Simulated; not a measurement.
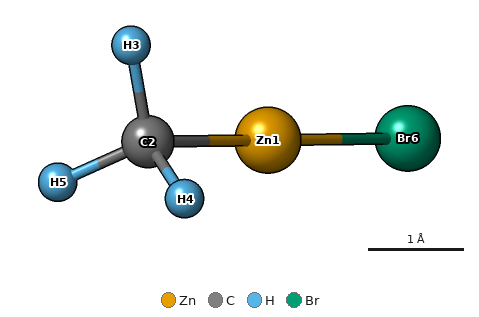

*The structure (ball-and-stick view, seen at a tilt; atoms are numbered from 1 in the order of the input). Sticks mark near contacts.*

**CH3BrZn: single-point calculation**

The run: single-point calculation of CH3BrZn. Method and program: RKS PBE-QIDH (frozen core with 3s3p of Cu, Zn)/def2-TZVP.

The geometry comes from this level: PBE0-D4/def2-TZVP.

**What the program printed**
```
Functional definition: PBE-QIDH
  name "PBE-QIDH"
  cite "Brémond, Sancho-García, Pérez-Jiménez & Adamo, J. Chem. Phys. 141, 031101 (2014) doi:10.1063/1.4890314"
  cite "Perdew, Burke & Ernzerhof, Phys. Rev. Lett. 77, 3865 (1996) doi:10.1103/PhysRevLett.77.3865"
  parameter a = 3^(-1/3)
  parameter c = 1/3
  exchange = (1 - a)*pbe_x + a*exact_x
  correlation = (1 - c)*pbe_c + c*(mp2_os + mp2_ss)
these checks for a lower state are left out or cut short: starts
1087 factors; integrals over basis functions are off by at most 9.1e-4 eV
mean field evaluation 1: about -119512.5925 eV, gradient 2.0e1 eV
mean field evaluation 2: about -119512.9376 eV, gradient 5.7e-1 eV
mean field evaluation 4: about -119513.1549 eV, gradient 4.3e-3 eV
mean field evaluation 8: about -119513.1549 eV, gradient 1.7e-6 eV
mean field -119513.15492418 eV, -4392.0274345376 hartree, gradient 2.7e-6 eV, S^2 0.000000; 0 other end points of the search recorded, 0 dependent functions left out
19 core orbitals not correlated: weight in the atoms' cores, before any rotation towards them, 1.000 or more for the frozen orbitals, at most 0.000 for the correlated occupied ones
reference -119513.15493579 eV, -4392.0274349642 hartree; 18, 18 occupied and 108, 108 virtual orbitals, 1087 factors
second order -26.33692009 eV of doubles, -0.00000000 eV of singles
Total energy: -119521.93390915 eV, -4392.3500562847 hartree
Checks for a lower state left out: starts
```

The run was set up as follows.

**Input file**
```yaml
crystal:
  periodic: [false, false, false]
  atoms:
    - {symbol: Zn, position_ang: [-0.005166, 0.002482, -1.100257]}
    - {symbol: C, position_ang: [0.003790, -0.001530, 0.828664]}
    - {symbol: H, position_ang: [-0.446539, 0.916257, 1.210721]}
    - {symbol: H, position_ang: [1.027197, -0.070190, 1.201531]}
    - {symbol: H, position_ang: [-0.563946, -0.853277, 1.207229]}
    - {symbol: Br, position_ang: [-0.015336, 0.006258, -3.347878]}
basis:
  gaussian: {orbitals: def2-TZVP, initial_orbitals: start.molden}
hamiltonian: {xc: {name: PBE-QIDH}}
correlation: {frozen_orbitals: {Br: 9, C: 1, H: 0, Zn: 9}}
scf: {omitted_lower_state_checks: [starts]}
```

Launched with:
```bash
dft run in.yaml --threads 4 --pin off --events-out ev --progress --plain --max-ram 3916MiB
```

**Summary**

| quantity | value |
| --- | --- |
| outcome | converged |
| total energy | −119521.9339 eV |
| mean-field energy | −119513.1549 eV |
| SCF solution under orbital rotations | stable |
| hardware | 4 threads of AMD EPYC, 63 GiB of memory available, shared host |
| wall time | 3.1 s (CPU time 11 s) |
| peak memory | 0.34 GiB |
